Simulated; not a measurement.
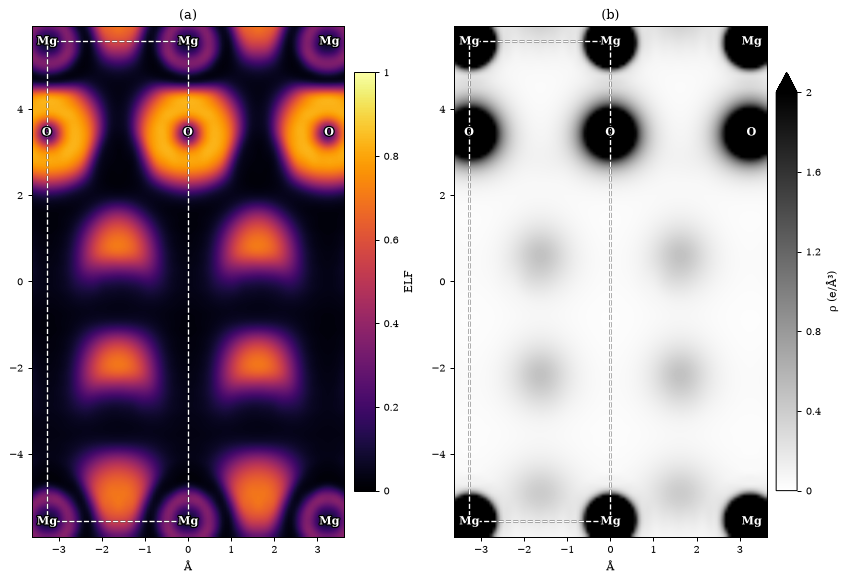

MgO. (a) electron localisation function; (b) valence charge density (pseudo) on the (100) plane of the conventional cell.

Space group P6₃mc; a point of a scan over the structure, not its minimum; a structure from a database of computed crystals, not necessarily the ambient phase; not relaxed (largest force 0.3 eV/Å); computed pressure about −7 GPa in this cell; PAW files of the earlier set (soft_1).

Computed with DFT PBEsol, scalar-relativistic, plane waves, PAW.

Core electrons are frozen (PAW), and the valence fields are smoothed inside the atomic spheres.

Input

```
crystal:
  lattice:
    - [3.2731818949, 0.0, 0.0]
    - [-1.6365909474, 2.8346586722, 0.0]
    - [0.0, 0.0, 11.1278364879]
  atoms:
    - { symbol: Mg, position: [0.3333333333, 0.6666666667, 0.9695925587] }
    - { symbol: Mg, position: [0.0, 0.0, 0.2209429155] }
    - { symbol: Mg, position: [0.0, 0.0, 0.7209429155] }
    - { symbol: Mg, position: [0.6666666667, 0.3333333333, 0.4695925587] }
    - { symbol: O, position: [0.3333333333, 0.6666666667, 0.7799203897] }
    - { symbol: O, position: [0.0, 0.0, 0.5295423161] }
    - { symbol: O, position: [0.0, 0.0, 0.0295423161] }
    - { symbol: O, position: [0.6666666667, 0.3333333333, 0.2799203897] }
basis:
  ecutwfc: 520.0
kpoints:
  mp_grid: { grid: [9, 9, 4] }
hamiltonian:
  xc: pbesol
  pseudopotentials: { kind: paw, paw: { folder: soft_1 } }
scf:
  occupations: { method: gaussian, width: 0.05 }
output:
  forces: true
  stress: true
  eigenvalues: true
  write_density: true
  write_potential: true
  elf: true
  volumetric_format: npy
```

Command:

```sh
dft run input.yaml --threads 2 --pin off --max-ram 4096MiB --backend cpu --events-out ev --progress --plain --runs-dir out
```

Below, planes, directions and counts refer to the conventional cell (a = 3.27 Å, b = 3.27 Å, c = 11.13 Å, α = 90.00°, β = 90.00°, γ = 120.00°).

### What does the map show?

- The plane passes through Mg and O nuclei.
- Atoms just off the plane (Mg, 0.9 Å away and O, 0.9 Å away) can leave unmarked features too.
- Mg–O (2.11 Å): the density is about 0.33 e/Å³ at the midpoint; the ELF peaks at about 0.85 in the valence shell of O, 0.7 Å from its nucleus, and is about 0.40 at the midpoint: an ionic contact with no shared pair.
- Between the atoms the lowest density in this plane is 0.02 e/Å³.

Run time: the PBEsol single point behind this (8 atoms in its input) took 21 s (wall time) on 2 threads of Arm Neoverse N1, with a peak memory of 0.43 GiB. The host was shared, and the program was a development build.
